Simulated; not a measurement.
**Single-point calculation, with input and output: SiF₃**

System: SiF₃, multiplicity 2.
Method: UKS B3LYP-D4/def2-TZVPP.

The geometry comes from this level: PBE0-D4/def2-TZVP.

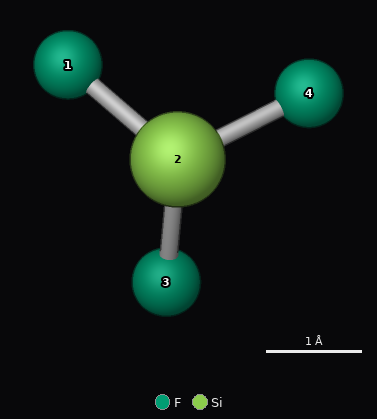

Figure 1. The structure (ball-and-stick view, seen at a tilt; atoms are numbered from 1 in the order of the input). Bond lengths as drawn: F–Si 1.58 Å.

The input
```yaml
crystal:
  periodic: [false, false, false]
  atoms:
    - {symbol: F, position_ang: [1.183771, -0.357367, 0.724836]}
    - {symbol: Si, position_ang: [0.187837, 0.369027, -0.265339]}
    - {symbol: F, position_ang: [-0.595282, -0.743362, -1.071133]}
    - {symbol: F, position_ang: [-0.862266, 1.171778, 0.602334]}
basis:
  gaussian: {orbitals: def2-TZVPP}
magnetization: {spin_polarized: true, initial_magnetization: 1}
hamiltonian: {xc: {name: B3LYP}, dispersion: d4}
```

Launched with:
```bash
dft run in.yaml --threads 2 --pin off --events-out ev --progress --plain --max-ram 4352MiB
```

The program's output
```
Functional definition: B3LYP
  name "B3LYP"
  cite "Stephens, Devlin, Chabalowski & Frisch, J. Phys. Chem. 98, 11623 (1994) doi:10.1021/j100096a001"
  cite "Becke, Phys. Rev. A 38, 3098 (1988) doi:10.1103/PhysRevA.38.3098"
  cite "Lee, Yang & Parr, Phys. Rev. B 37, 785 (1988) doi:10.1103/PhysRevB.37.785"
  cite "Vosko, Wilk & Nusair, Can. J. Phys. 58, 1200 (1980) doi:10.1139/p80-159"
  parameter a0 = 0.2
  parameter ax = 0.72
  parameter ac = 0.81
  exchange = (1 - a0 - ax)*slater_x + ax*b88_x + a0*exact_x
  correlation = (1 - ac)*vwn_rpa_c + ac*lyp_c
759 factors; their error is unknown
mean field evaluation 1: about -16032.1648 eV, gradient 4.0e1 eV
mean field evaluation 2: about -16023.9063 eV, gradient 6.9e1 eV
mean field evaluation 4: about -16036.5288 eV, gradient 5.8e-1 eV
mean field evaluation 8: about -16036.5674 eV, gradient 9.5e-3 eV
mean field -16036.56742720 eV, -589.3329829737 hartree, gradient 2.6e-5 eV, S^2 0.750967; 0 other end points of the search recorded, 0 dependent functions left out
reference -16036.56760412 eV, -589.3329894756 hartree; 21, 20 occupied and 114, 115 virtual orbitals, 759 factors
Total energy: -16036.66478728 eV, -589.3365608908 hartree
```

Key numbers

```tsv
quantity	value
outcome	converged
total energy	−16036.6648 eV
mean-field energy	−16036.5676 eV
dispersion energy	−0.0972 eV
⟨S²⟩	0.751
SCF solution under orbital rotations	stable
hardware	2 threads of Arm Neoverse V1, 23 GiB of memory available, shared host
wall time	2.1 s (CPU time 4.1 s)
peak memory	0.26 GiB
```
